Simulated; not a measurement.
# HCl: single-point calculation

- system: HCl
- method: RKS wB97M-V/def2-TZVPPD

The input adds 5 ghost centres (basis functions without nuclei or electrons, not drawn) at the places of a partner molecule, so the energy is that in the basis of the pair. The geometry: rigid move from PBE0-D4/def2-TZVP.

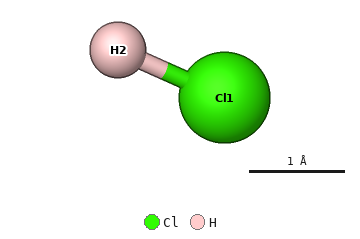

Fig. 1: The structure as given in the input (ball-and-stick view, seen at an oblique angle; atoms are numbered from 1 in the order of the input).

The input:
```yaml
crystal:
  periodic: [false, false, false]
  atoms:
    - {symbol: Cl, position_ang: [-0.458783, -0.372852, -2.528338]}
    - {symbol: H, position_ang: [0.800856, -0.417238, -2.749446]}
basis:
  gaussian:
    orbitals: "def2-TZVPPD.json"
    ghost_atoms:
      - {symbol: Si, position_ang: [-0.078267, 0.110117, 0.747726]}
      - {symbol: Cl, position_ang: [0.198361, 0.434209, 2.762046]}
      - {symbol: H, position_ang: [1.210550, 0.373043, 0.067432]}
      - {symbol: H, position_ang: [-1.124558, 1.041417, 0.272351]}
      - {symbol: H, position_ang: [-0.491996, -1.298100, 0.563084]}
hamiltonian: {xc: {name: wB97M-V}}
```

Hardware: 4 threads of AMD EPYC, 31 GiB of memory available, shared host.

Launched with:
```bash
dft run in.yaml --threads 4 --pin off --events-out ev --progress --plain --max-ram 9574MiB
```

What the program printed:
```
Functional definition: wB97M-V
  name "wB97M-V"
  cite "Mardirossian & Head-Gordon, J. Chem. Phys. 144, 214110 (2016) doi:10.1063/1.4952647"
  cite "Becke, J. Chem. Phys. 107, 8554 (1997) doi:10.1063/1.475007"
  cite "Vydrov & Van Voorhis, J. Chem. Phys. 133, 244103 (2010) doi:10.1063/1.3521275"
  # Of w^i u^j: cxij and so on, Table III.
  parameter omega = 0.3/bohr
  parameter cx = 0.15
  parameter cx01 = 1.007
  parameter cx10 = 0.259
  parameter css00 = 0.443
  parameter css04 = -1.437
  parameter css10 = -4.535
  parameter css20 = -3.390
  parameter css43 = 4.278
  parameter cos00 = 1.000
  parameter cos10 = 1.358
  parameter cos20 = 2.924
  parameter cos21 = -8.812
  parameter cos60 = -1.390
  parameter cos61 = 9.142
  parameter b = 6.0
  parameter c = 0.01
  gx(w, u) = 1 - cx + cx01*u + cx10*w
  gss(w, u) = css00 + css04*u^4 + css10*w + css20*w^2 + css43*w^4*u^3
  gos(w, u) = cos00 + cos10*w + (cos20 + cos21*u)*w^2 + (cos60 + cos61*u)*w^6
  exchange = spin_sum(e_x_unif_sr(omega)*gx(b97_w, b97_u_x)) + cx*exact_x_sr(omega) + exact_x_lr(omega)
  correlation = spin_sum(e_c_pw_mod_same_spin*gss(b97_w, b97_u_same))
      + integral(e_c_pw_mod_opposite_spin*gos(b97_w_opposite, b97_u_opposite)) + vv10(b, c)
1167 factors; their error is unknown
273 factors; integrals over basis functions are off by at most 4.1e-5 eV
mean field evaluation 1: about -12538.4514 eV, gradient 9.9e0 eV
mean field evaluation 2: about -12538.6791 eV, gradient 6.9e0 eV
mean field evaluation 4: about -12538.7627 eV, gradient 1.6e-1 eV
mean field evaluation 8: about -12538.7821 eV, gradient 2.4e-2 eV
mean field -12538.78209228 eV, -460.7917427996 hartree, gradient 1.7e-5 eV, S^2 0.000000; 0 other end points of the search recorded, 0 dependent functions left out
reference -12538.78215560 eV, -460.7917451264 hartree; 9, 9 occupied and 209, 209 virtual orbitals, 1167 factors
Total energy: -12538.78215560 eV, -460.7917451264 hartree
```

Key numbers:

- outcome: converged
- total energy: −12538.7822 eV
- SCF solution under orbital rotations: stable
- wall time: 1.4 s (CPU time 4.9 s)
- peak memory: 0.49 GiB
